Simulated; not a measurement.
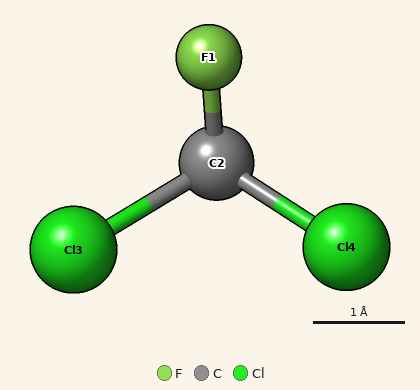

*The input geometry (ball-and-stick view, seen on its broad side; atoms are numbered from 1 in the order of the input).*

Bond lengths as drawn: C–Cl 1.95 Å and C–F 1.37 Å.

## Run report: CCl2F (charge −1), single-point calculation

System: CCl2F, charge −1.
Method: RKS wB97M-V/def2-TZVPPD.

The geometry comes from this level: PBE0-D4/def2-TZVPD.

### Input file
```yaml
crystal:
  periodic: [false, false, false]
  atoms:
    - {symbol: F, position_ang: [-0.898906, -0.995390, 0.147779]}
    - {symbol: C, position_ang: [0.186758, -0.389379, -0.417752]}
    - {symbol: Cl, position_ang: [1.254984, 0.031690, 1.152658]}
    - {symbol: Cl, position_ang: [-0.542838, 1.353087, -0.882684]}
basis:
  gaussian: {orbitals: "def2-TZVPPD.json"}
total_charge: -1
hamiltonian: {xc: {name: wB97M-V}}
```

Launch command:
```bash
dft run in.yaml --threads 2 --pin off --events-out ev --progress --plain --max-ram 4352MiB
```

### What the program printed
```
Functional definition: wB97M-V
  name "wB97M-V"
  cite "Mardirossian & Head-Gordon, J. Chem. Phys. 144, 214110 (2016) doi:10.1063/1.4952647"
  cite "Becke, J. Chem. Phys. 107, 8554 (1997) doi:10.1063/1.475007"
  cite "Vydrov & Van Voorhis, J. Chem. Phys. 133, 244103 (2010) doi:10.1063/1.3521275"
  # Of w^i u^j: cxij and so on, Table III.
  parameter omega = 0.3/bohr
  parameter cx = 0.15
  parameter cx01 = 1.007
  parameter cx10 = 0.259
  parameter css00 = 0.443
  parameter css04 = -1.437
  parameter css10 = -4.535
  parameter css20 = -3.390
  parameter css43 = 4.278
  parameter cos00 = 1.000
  parameter cos10 = 1.358
  parameter cos20 = 2.924
  parameter cos21 = -8.812
  parameter cos60 = -1.390
  parameter cos61 = 9.142
  parameter b = 6.0
  parameter c = 0.01
  gx(w, u) = 1 - cx + cx01*u + cx10*w
  gss(w, u) = css00 + css04*u^4 + css10*w + css20*w^2 + css43*w^4*u^3
  gos(w, u) = cos00 + cos10*w + (cos20 + cos21*u)*w^2 + (cos60 + cos61*u)*w^6
  exchange = spin_sum(e_x_unif_sr(omega)*gx(b97_w, b97_u_x)) + cx*exact_x_sr(omega) + exact_x_lr(omega)
  correlation = spin_sum(e_c_pw_mod_same_spin*gss(b97_w, b97_u_same))
      + integral(e_c_pw_mod_opposite_spin*gos(b97_w_opposite, b97_u_opposite)) + vv10(b, c)
1025 factors; their error is unknown
208 factors; integrals over basis functions are off by at most 3.0e-5 eV
mean field evaluation 1: about -28797.1473 eV, gradient 3.0e1 eV
mean field evaluation 2: about -28797.1475 eV, gradient 3.4e1 eV
mean field evaluation 4: about -28799.4164 eV, gradient 1.4e0 eV
mean field evaluation 8: about -28799.4307 eV, gradient 1.1e-1 eV
mean field evaluation 16: about -28799.4721 eV, gradient 1.4e-4 eV
mean field -28799.47207151 eV, -1058.3610776447 hartree, gradient 7.2e-5 eV, S^2 0.000000; 0 other end points of the search recorded, 0 dependent functions left out
reference -28799.47213100 eV, -1058.3610798311 hartree; 25, 25 occupied and 154, 154 virtual orbitals, 1025 factors
Total energy: -28799.47213100 eV, -1058.3610798311 hartree
```

### Summary

```json
{"quantity": "outcome", "value": "converged"}
{"quantity": "total energy", "value": "−28799.4721 eV"}
{"quantity": "SCF solution under orbital rotations", "value": "stable"}
{"quantity": "hardware", "value": "2 threads of AMD EPYC, 23 GiB of memory available, shared host"}
{"quantity": "wall time", "value": "7 s (CPU time 13 s)"}
{"quantity": "peak memory", "value": "0.5 GiB"}
```
